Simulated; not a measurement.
# Run report: C2H4OSi, single-point calculation

- system: C2H4OSi
- method: RKS r2SCAN-D4/def2-TZVPP

The geometry comes from this level: PBE0-D4/def2-TZVP.

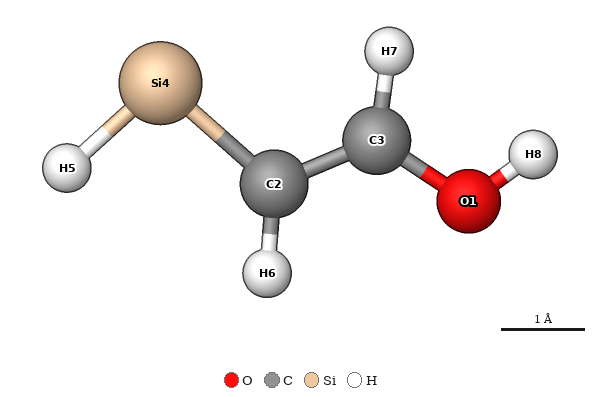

Fig. 1: The structure as given in the input (ball-and-stick view, seen on its broad side; atoms are numbered from 1 in the order of the input). Bond lengths as drawn: C–C 1.35 Å, C–H 1.09 Å, C–O 1.34 Å, C–Si 1.84 Å, H–O 0.96 Å and H–Si 1.53 Å.

Summary:

- outcome: converged
- total energy: −12060.4198 eV
- mean-field energy: −12060.3837 eV
- dispersion energy: −0.0361 eV
- SCF solution under orbital rotations: stable
- hardware: 2 threads of Arm Neoverse V1, 23 GiB of memory available, shared host
- wall time: 6 s (CPU time 9.9 s)
- peak memory: 0.21 GiB

Input file:
```yaml
crystal:
  periodic: [false, false, false]
  atoms:
    - {symbol: O, position_ang: [1.011901, -0.771978, -1.337508]}
    - {symbol: C, position_ang: [-0.696054, 0.238619, -0.053891]}
    - {symbol: C, position_ang: [0.547286, -0.258322, -0.193912]}
    - {symbol: Si, position_ang: [-1.102687, 0.890278, 1.621730]}
    - {symbol: H, position_ang: [-2.532617, 1.313050, 1.287976]}
    - {symbol: H, position_ang: [-1.345330, 0.214309, -0.925768]}
    - {symbol: H, position_ang: [1.244278, -0.261015, 0.645729]}
    - {symbol: H, position_ang: [1.919318, -1.070634, -1.226438]}
basis:
  gaussian: {orbitals: def2-TZVPP}
hamiltonian: {xc: r2scan, dispersion: d4}
```

Launch command:
```bash
dft run in.yaml --threads 2 --pin off --events-out ev --progress --plain --max-ram 4352MiB
```

Output:
```
Functional definition: r2SCAN
  name "r2SCAN"
  cite "Furness, Kaplan, Ning, Perdew & Sun, J. Phys. Chem. Lett. 11, 8208 (2020) doi:10.1021/acs.jpclett.0c02405"
  cite "Furness, Kaplan, Ning, Perdew & Sun, J. Phys. Chem. Lett. 11, 9248 (2020) doi:10.1021/acs.jpclett.0c03077"
  parent r2scan
  parameter k0 = 0.174
  parameter k1 = 0.065
  parameter a1 = 4.9479
  exchange = r2scan_x(k0 = k0, k1 = k1, a1 = a1)
  correlation = r2scan_c
1035 factors; their error is unknown
mean field evaluation 1: about -12051.4027 eV, gradient 6.4e1 eV
mean field evaluation 2: about -12017.5118 eV, gradient 1.2e2 eV
mean field evaluation 4: about -12059.5448 eV, gradient 1.9e1 eV
mean field evaluation 8: about -12060.4104 eV, gradient 7.7e-2 eV
mean field evaluation 16: about -12060.3837 eV, gradient 6.0e-5 eV
mean field -12060.38366684 eV, -443.2109249347 hartree, gradient 6.0e-5 eV, S^2 0.000000; 0 other end points of the search recorded, 0 dependent functions left out
reference -12060.38367773 eV, -443.2109253351 hartree; 19, 19 occupied and 172, 172 virtual orbitals, 1035 factors
Total energy: -12060.41981994 eV, -443.2122535367 hartree
```
